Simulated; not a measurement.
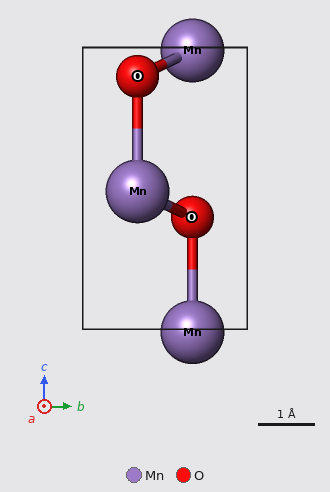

Fig. 1: The structure (ball-and-stick view of the cell of the calculation, along the a axis). An atom can appear more than once, as a periodic image.

# Single-point calculation, with input and output: MnO

The run: single-point calculation of MnO (4 atoms in the cell). Method and program: DFT, PBE, plane waves, PAW, Ueff = 3.9 eV on Mn d, spin-polarised.

The structure derives from an entry of the Crystallography Open Database.

The input:
```yaml
crystal:
  lattice:
    - [3.458372742101, -1.958975220405e-33, -1.267572201438e-33]
    - [-1.729186371051, 2.995038650415, 4.840929560496e-34]
    - [-2.024648755673e-33, -2.760884666827e-34, 5.118942325197]
  atoms:
    - { symbol: Mn, position: [0.3333333333333, 0.6666666666667, -0.01071359853065], spin: 5.0 }
    - { symbol: Mn, position: [0.6666666666667, 0.3333333333333, 0.4892864014694], spin: 5.0 }
    - { symbol: O, position: [0.3333333333333, 0.6666666666667, 0.3971435985306] }
    - { symbol: O, position: [0.6666666666667, 0.3333333333333, 0.8971435985306] }
basis:
  ecutwfc: "22.0 Ry"
  ecutrho_ratio: 4
kpoints:
  mp_grid: { grid: [8, 8, 4] }
hamiltonian:
  xc: pbe
  hubbard: { sites: [{ species: Mn, l: d, u_eff: 3.9 }] }
scf:
  occupations: { method: gaussian, width: 0.05 }
  mixing: { preconditioner: kerker_dos }
output:
  forces: true
  stress: true
  write_density: true
  write_potential: true
  elf: true
  volumetric_format: npy
magnetization:
  spin_polarized: true
```

Run on 4 threads of Arm Neoverse V1, 24 GiB of memory available, shared host.

Run as:
```bash
dft run input.yaml --threads 4 --pin off --max-ram 8192MiB --backend cpu --events-out ev --progress --plain --runs-dir out
```

What the program printed:
```
Warning: basis.ecutwfc = 299.325248705868 eV is below the records' recommended 420 eV, and the density's cutoff is lower with it unless basis.ecutrho_ratio is high enough to keep the records' density cutoff: compare with a run at a higher cutoff
Warning: basis.ecutrho_ratio = 4 (ecutrho = 1197.300994823472 eV) is below the records' recommended 1680 eV
Mn: projections on atomic orbitals take those of the free atom [Ne] 3s2 3p6 3d5 4s2, of charge +0.00 (hamiltonian.pseudopotentials.projection_atoms); the dataset's partial waves leave at most 9.0e-7 of an orbital's norm unspanned inside its sphere
O: projections on atomic orbitals take those of the free atom [He] 2s2 2p4, of charge +0.00 (hamiltonian.pseudopotentials.projection_atoms); the dataset's partial waves leave at most 1.9e-8 of an orbital's norm unspanned inside its sphere
Engine: dft, aarch64-unknown-linux-gnu
Pseudopotentials: kind: paw
Pseudopotential: Mn, paw, valence charge 15, recommended cutoff 420 eV (normal), Mn.paw
Pseudopotential: O, paw, valence charge 6, recommended cutoff 420 eV (normal), O.paw
Functional definition: PBE
  parameter kappa = 0.804
  parameter beta = 0.06672455060314922
  exchange = pbe_x(kappa = kappa, mu = beta*pi^2/3)
  correlation = pbe_c(beta = beta)
Crystal: 4 atoms, lattice volume = 53.022 Å³
Basis set: ecut = 299.325248705868 eV, 627 PW (Γ), exchange–correlation on 40×40×60 points (8 copies of the dense FFT grid, shifted against one another)
Bands: 32, of which v1, the nominal top of the filled ones, is band 21 counted from 1 (20 counted from 0)
Symmetry: 12 space group operations
Space group: P63mc (ITA 186), of the structure as read, at distance tolerance 3.8e-5 Å
Magnetic group: BNS 186.203 (UNI 1433), of the structure as read, at distance tolerance 3.8e-5 Å
k-points: 30 of 256 (time reversal used)
Non-local potential: Mn, projectors of the file, l = 0: 3, l = 1: 2, l = 2: 3, l = 3: 1
Non-local potential: O, projectors of the file, l = 0: 2, l = 1: 2, l = 2: 1
PAW form: soft (Blöchl's): semilocal exchange-correlation on the pseudo side does not see the compensation charge
PAW one-centre angular grid: Mn, 590 points (default); XC on 64 Gauss nodes
PAW one-centre angular grid: O, 110 points (default); XC on 64 Gauss nodes
Initial density: superposition of atomic densities (chi_scale 0.1, normalization cell, long waves kept (reshape's long-wave potential 0.00 eV rms))
Starting moments: Σ|m| = 10 μB on 2 of 4 sites
Initial wavefunctions: pseudopotential atomic-orbital guess
Functional: x = pbe(κ = 0.804, μ = 0.2195149727645171), c = pbe(β = 0.06672455060314922)
spin=Collinear: DOS-adaptive Kerker preconditioning applied to the charge; magnetization (m = ρ↑ − ρ↓) channel mixes plain (no charge-response kernel on spin).
SCF iter   1: F=—  HF=-8931.473977 eV  |F-HF|=—  |Δ(HF+E_count)|=         —  Δρ=8.65e-2 (↑6.93e-2 ↓8.65e-2)  dr2=9.92e0  dr2_m=1.66e-1  M=10.000 μB ∫|m|=10.000 μB  β_m=1.00  ethr=3.10e-3  ⟨swp⟩=4.8  Hψ=6569  notcnv=0  defer=1
SCF iter   2: F=—  HF=-8929.910000 eV  |F-HF|=—  |Δ(HF+E_count)|=    1.56e0  Δρ=2.17e-2 (↑2.17e-2 ↓2.11e-2)  dr2=9.32e-1  dr2_m=4.10e-2  M=10.000 μB ∫|m|=10.000 μB  β_m=1.00  ethr=3.10e-3  ⟨swp⟩=2.7  Hψ=4456  notcnv=0  defer=179
SCF iter   3: F=—  HF=-8929.808652 eV  |F-HF|=—  |Δ(HF+E_count)|=   1.01e-1  Δρ=1.17e-2 (↑1.17e-2 ↓1.08e-2)  dr2=1.85e-1  dr2_m=4.34e-3  M=10.000 μB ∫|m|=10.000 μB  β_m=1.00  ethr=2.22e-3  ⟨swp⟩=2.0  Hψ=2697  notcnv=0  defer=179
SCF iter   4: F=—  HF=-8929.832477 eV  |F-HF|=—  |Δ(HF+E_count)|=   2.38e-2  Δρ=6.99e-3 (↑6.99e-3 ↓5.33e-3)  dr2=2.99e-2  dr2_m=1.69e-3  M=10.000 μB ∫|m|=10.000 μB  β_m=0.30  ethr=4.41e-4  ⟨swp⟩=2.2  Hψ=2628  notcnv=0  defer=179
Mixer restart at iter 4: flushing history
spin-set hold released at iteration 4 (site moments contracting): the magnetisation degrees of freedom join the quasi-Newton model from the next iteration; the mixer history was flushed
SCF iter   5: F=—  HF=-8929.840571 eV  |F-HF|=—  |Δ(HF+E_count)|=   8.09e-3  Δρ=4.50e-3 (↑4.50e-3 ↓3.52e-3)  dr2=1.43e-2  dr2_m=9.26e-4  M=10.000 μB ∫|m|=10.000 μB  β_m=0.64  ethr=7.11e-5  ⟨swp⟩=1.9  Hψ=2321  notcnv=0  defer=179
SCF iter   6: F=—  HF=-8929.853991 eV  |F-HF|=—  |Δ(HF+E_count)|=   1.34e-2  Δρ=1.90e-3 (↑1.90e-3 ↓1.60e-3)  dr2=4.01e-3  dr2_m=3.36e-4  M=10.000 μB ∫|m|=10.000 μB  β_m=0.52  ethr=3.41e-5  ⟨swp⟩=2.0  Hψ=3416  notcnv=0  defer=179
SCF iter   7: F=—  HF=-8929.853037 eV  |F-HF|=—  |Δ(HF+E_count)|=   9.54e-4  Δρ=6.97e-4 (↑6.97e-4 ↓3.92e-4)  dr2=1.70e-4  dr2_m=1.07e-4  M=10.000 μB ∫|m|=10.000 μB  β_m=0.61  ethr=9.55e-6  ⟨swp⟩=2.0  Hψ=2508  notcnv=0  defer=179
SCF iter   8: F=—  HF=-8929.853046 eV  |F-HF|=—  |Δ(HF+E_count)|=   8.67e-6  Δρ=2.62e-4 (↑1.39e-4 ↓2.62e-4)  dr2=4.43e-5  dr2_m=9.32e-6  M=10.000 μB ∫|m|=10.000 μB  β_m=0.62  ethr=4.04e-7  ⟨swp⟩=2.4  Hψ=2742  notcnv=0  defer=179
SCF iter   9: F=—  HF=-8929.853039 eV  |F-HF|=—  |Δ(HF+E_count)|=   6.56e-6  Δρ=1.20e-4 (↑1.20e-4 ↓9.20e-5)  dr2=6.62e-6  dr2_m=3.76e-6  M=10.000 μB ∫|m|=10.000 μB  β_m=0.76  ethr=1.05e-7  ⟨swp⟩=1.6  Hψ=2344  notcnv=0  defer=179
SCF iter  10: F=—  HF=-8929.853039 eV  |F-HF|=—  |Δ(HF+E_count)|=   1.81e-8  Δρ=2.66e-5 (↑2.66e-5 ↓2.10e-5)  dr2=3.08e-7  dr2_m=1.96e-7  M=10.000 μB ∫|m|=10.000 μB  β_m=0.84  ethr=1.58e-8  ⟨swp⟩=2.1  Hψ=2438  notcnv=0  defer=179
SCF iter  11: F=-8929.853039 eV  HF=-8929.853039 eV  |F-HF|=1.39e-9  |Δ(HF+E_count)|=   3.27e-8  Δρ=3.74e-6 (↑3.74e-6 ↓2.04e-6)  dr2=4.42e-9  dr2_m=3.17e-9  M=10.000 μB ∫|m|=10.000 μB  ethr=2.38e-10  ⟨swp⟩=11.0  Hψ=10854  notcnv=0
SCF 1 converged in 11 iterations: F = -8929.853039 eV  dr2 = 4.42e-9
  greatest PAW one-centre occupation: 1.004 electrons in one spin orbital (limit 2), on the Mn atom at site 1 (counted from 0), in its partial waves of l = 1
```

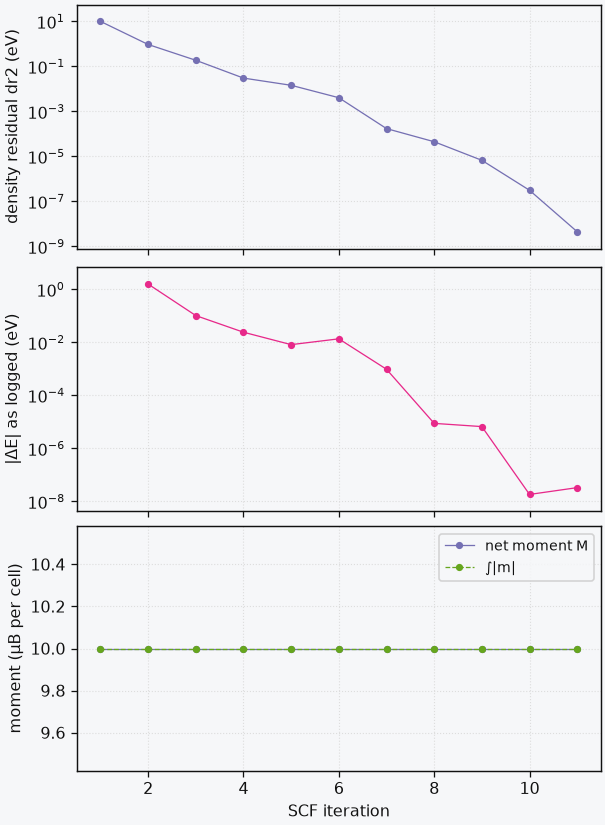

Fig. 2: Convergence of the self-consistent field: density residual dr2, size of the energy change and magnetic moment against the SCF iteration. The residual falls at every step. The net moment stays at 10.0 μB per cell.

```
WARN: an SCF from antiferromagnetic starting moments (-5.00, 5.00, 0.00, 0.00 Bohr magnetons, atom by atom) was not made, by what the run has read of turns of its moments that order reads lower: the deck asks for what bars it, or types moments that do (magnetization.spin_polarized, in the input reference, names some of the keys), or the run goes by scf.lower_state_search: light, the default, which as a rule tries one only behind a close that has lost an order of both signs, or on which an open d or half-filled 4f shell of a PAW file has lost a moment that was set nearer to Hund's than to what is left; or, under a Hubbard U, one that names an f shell that the input leaves bare beside given moments, or a larger moment for a shell of low spin that is given one. standard, with a start from the atoms, tries one behind each close (in a relaxation, ahead of its steps or at their end). To set out from that order, type those moments (crystal.atoms[].spin; where shells were raised to Hund's moment, beside crystal.symmetry.detect: false) under scf.lower_state_search: light. The bands of the close that named these starting moments, or of the one ahead of a search that led to it (under cold or Methfessel-Paxton smearing those of the Gaussian ahead of it) read a cost of -138.92 meV for the turn to them, carried on from a small turn (-138.92 by the pairs of d shells alone)
SCF converged after 11 iterations
Magnetization: 10.0000 μB (26.0000 up, 16.0000 down)
Absolute magnetization: 10.0000 μB (∫|ρ↑−ρ↓|, with the PAW one-centre terms)
Spin contamination: 0.0159 ħ² per cell (⟨S²⟩ above its minimum at these occupations)
Per-site moments (μB) at R_I (Å): [(4.071778321601127, 0.846304521743183), (4.071778321601127, 0.846304521743183), (0.13850167528783838, 0.846304521743183), (0.13850167528783838, 0.846304521743183)]
Free energy (F): -8929.853039 eV
Harris-Foulkes:  -8929.853039 eV  (|F-HF|=1.39e-9)
Internal energy: -8929.852926 eV  (E = F + TS)
E sigma→0 (E₀):  -8929.852982 eV
Entropy (-TS):   -0.000114 eV (-0.028 meV/atom)
Fermi energy:    9.951402 eV
--- Per-component energies (eV) ---
  E_band       = -630.874489
  E_kinetic    = 954.226505
  E_local      = -5219.440160  (includes V_loc(G=0)·N_el)
  E_nonlocal   = 604.171422
  E_hartree    = 2109.542920
  E_xc         = -370.599122
  E_vxc        = -473.323314  (∫ρ·V_xc dr)
  E_hubbard    = 1.129630  (on-site DFT+U / exact-exchange correction)
  E_vhub       = -18.190781  (the Hubbard potential's part of the band-sum identity)
  E_paw        = -2933.578934  (= ΣΔE_a)
  E_vpaw       = -697.425503  (= ΣTr[D̂ρ^β])
  E_aug_tail   = 0.018102  (compensation charges beyond the density's cutoff)
  E_ewald      = -4075.323289
  E_smearing   = -0.000114  (= −TS)
  E_closure    = 0.000000  (closes the sum)
  Σ components = -8929.853039   (vs F -8929.853039, Δ=0.00e0)
--- Forces (eV/Å), atoms counted from 1 ---
  atom   1  Mn     0.00000000    -0.00000000    -0.00973083
  atom   2  Mn     0.00000000     0.00000000    -0.00973083
  atom   3  O      0.00000000     0.00000000     0.00971624
  atom   4  O     -0.00000000     0.00000000     0.00971624
  max |Σ_I F_I| component: 2.92e-5 eV/Å
--- Stress (GPa, compression-positive) ---
        8.926860       0.000000      -0.000000
        0.000000       8.926860      -0.000000
       -0.000000      -0.000000       9.057109
  P = ⅓ Tr σ = 8.9703 GPa (89.703 kbar)
--- Band table (eV; the first three rows and the last of 60) ---
  k-point 0 ↑: bands = ["-71.3054", "-71.3023", "-40.0980", "-40.0603", "-40.0348", "-40.0348", "-40.0275", "-40.0275", "-9.0623", "-8.5960", "3.4475", "3.4475", "3.6426", "3.6426", "3.9460", "4.0792", "5.4467", "5.4467", "6.0466", "6.0466", "6.5611", "9.0459", "9.2163", "9.2163", "9.4887", "9.9511", "9.9511", "14.4711", "16.8409", "21.4934", "21.4934", "22.7257"]
  k-point 1 ↑: bands = ["-71.3048", "-71.3026", "-40.0905", "-40.0646", "-40.0341", "-40.0341", "-40.0282", "-40.0282", "-8.9814", "-8.6502", "3.4362", "3.4362", "3.5727", "3.5727", "3.6473", "3.8118", "5.5831", "5.5831", "6.0118", "6.0118", "7.1959", "8.6226", "9.3160", "9.3160", "9.8493", "9.8493", "10.5265", "13.6640", "17.7309", "21.4165", "21.4165", "22.1668"]
  k-point 2 ↑: bands = ["-71.3035", "-71.3035", "-40.0789", "-40.0789", "-40.0310", "-40.0310", "-40.0310", "-40.0310", "-8.8024", "-8.8024", "3.4729", "3.4729", "3.4729", "3.4729", "3.4821", "3.4821", "5.8406", "5.8406", "5.8406", "5.8406", "8.0597", "8.0597", "9.5825", "9.5825", "9.5825", "9.5825", "12.1421", "12.1421", "19.6654", "19.6654", "21.5366", "21.5366"]
  k-point 29 ↓: bands = ["-66.3049", "-66.3049", "-35.1956", "-35.1956", "-35.1485", "-35.1485", "-35.1438", "-35.1438", "-8.1002", "-8.1002", "4.8451", "4.8451", "5.6083", "5.6083", "6.5494", "6.5494", "12.7310", "12.7310", "13.9364", "13.9364", "14.0870", "14.0870", "14.6075", "14.6075", "14.7416", "14.7416", "17.7678", "17.7678", "18.7564", "18.7564", "20.2432", "20.2432"]
Occupation matrices written to [file]
```

File rho_z.tsv:
```
# z_ang	rho[e/angstrom^3]	rho_spin[e/angstrom^3]
# format = dft-planar-average/11
# lattice	3.458372742	0.000000000	0.000000000
# lattice	-1.729186371	2.995038650	0.000000000
# lattice	-0.000000000	0.000000000	5.118942325
# sites	4
# site	25	-0.000000000	1.996692434	-0.054842293
# site	25	1.729186371	0.998346217	2.504628870
# site	8	-0.000000000	1.996692434	2.032955176
# site	8	1.729186371	0.998346217	4.592426338
0.000000	1.865579e0	5.339519e-1
0.170631	1.388911e0	4.201502e-1
0.341263	8.039983e-1	2.606432e-1
0.511894	3.870892e-1	1.405135e-1
0.682526	1.875013e-1	7.286566e-2
0.853157	1.208369e-1	3.882247e-2
1.023788	1.144307e-1	2.315215e-2
1.194420	1.443400e-1	1.837133e-2
1.365051	2.175916e-1	2.240317e-2
1.535683	3.588578e-1	3.723980e-2
1.706314	5.817161e-1	6.608105e-2
1.876946	8.697768e-1	1.156504e-1
2.047577	1.233779e0	2.094769e-1
2.218208	1.656380e0	3.619231e-1
2.388840	1.951117e0	5.077804e-1
2.559471	1.865579e0	5.339519e-1
2.730103	1.388911e0	4.201502e-1
2.900734	8.039983e-1	2.606432e-1
3.071365	3.870892e-1	1.405135e-1
3.241997	1.875013e-1	7.286566e-2
3.412628	1.208369e-1	3.882247e-2
3.583260	1.144307e-1	2.315215e-2
3.753891	1.443400e-1	1.837133e-2
3.924522	2.175916e-1	2.240317e-2
4.095154	3.588578e-1	3.723980e-2
4.265785	5.817161e-1	6.608105e-2
4.436417	8.697768e-1	1.156504e-1
4.607048	1.233779e0	2.094769e-1
4.777680	1.656380e0	3.619231e-1
4.948311	1.951117e0	5.077804e-1
```

File v_z.tsv:
```
# z_ang	v_es[eV]	v_tot_up[eV]	v_tot_dn[eV]
# format = dft-planar-average/11
# xc	pbe
# density_cutoff_ev	1197.300994823472
# datasets	Mn=:simpson_from_first_knot:soft	O=:simpson_from_first_knot:soft
# lattice	3.458372742	0.000000000	0.000000000
# lattice	-1.729186371	2.995038650	0.000000000
# lattice	-0.000000000	0.000000000	5.118942325
# sites	4
# site	25	-0.000000000	1.996692434	-0.054842293
# site	25	1.729186371	0.998346217	2.504628870
# site	8	-0.000000000	1.996692434	2.032955176
# site	8	1.729186371	0.998346217	4.592426338
0.000000	-1.290582e0	-1.466659e1	-1.342463e1
0.170631	9.725369e-1	-1.139019e1	-1.000944e1
0.341263	3.112190e0	-7.968961e0	-6.330047e0
0.511894	5.695533e0	-4.107394e0	-2.373686e0
0.682526	8.307426e0	-1.313390e-1	1.894621e0
0.853157	1.019936e1	2.450371e0	3.603137e0
1.023788	1.111713e1	3.522620e0	3.543817e0
1.194420	1.142742e1	3.800149e0	4.195589e0
1.365051	1.077260e1	2.166403e0	2.732953e0
1.535683	8.510306e0	-1.342834e0	-6.066637e-1
1.706314	5.273847e0	-5.976995e0	-5.026096e0
1.876946	1.547119e0	-1.092702e1	-9.800432e0
2.047577	-1.566629e0	-1.500258e1	-1.392193e1
2.218208	-3.063448e0	-1.699125e1	-1.589973e1
2.388840	-2.868295e0	-1.682850e1	-1.573503e1
2.559471	-1.290582e0	-1.466659e1	-1.342463e1
2.730103	9.725369e-1	-1.139019e1	-1.000944e1
2.900734	3.112190e0	-7.968961e0	-6.330047e0
3.071365	5.695533e0	-4.107394e0	-2.373686e0
3.241997	8.307426e0	-1.313390e-1	1.894621e0
3.412628	1.019936e1	2.450371e0	3.603137e0
3.583260	1.111713e1	3.522620e0	3.543817e0
3.753891	1.142742e1	3.800149e0	4.195589e0
3.924522	1.077260e1	2.166403e0	2.732953e0
4.095154	8.510306e0	-1.342834e0	-6.066637e-1
4.265785	5.273847e0	-5.976995e0	-5.026096e0
4.436417	1.547119e0	-1.092702e1	-9.800432e0
4.607048	-1.566629e0	-1.500258e1	-1.392193e1
4.777680	-3.063448e0	-1.699125e1	-1.589973e1
4.948311	-2.868295e0	-1.682850e1	-1.573503e1
```

Summary:

| quantity | value |
| --- | --- |
| outcome | converged |
| space group (tolerance 0.01 Å) | P6₃mc (186) |
| electrons treated | 42 |
| free energy | −8929.8530 eV |
| Fermi energy | 9.951 eV |
| net moment of the cell | 10.00 μB |
| integrated absolute moment | 10.00 μB |
| pressure | 8.97 GPa |
| largest force (length of the vector) | 0.010 eV/Å |
| wall time | 3.4 s (CPU time 12 s) |
| peak memory | 0.38 GiB |

Remarks:

Settings chosen away from the usual ones: scf.mixing.preconditioner = "kerker_dos", basis.ecutwfc = "22.0 Ry". These settings are looser than, or depart from, a standard set-up, so the numbers are not reference values for this system. The electronic state found may not be the lowest one. The program warns: the cutoff is below the recommended one; another magnetic order may lie lower.
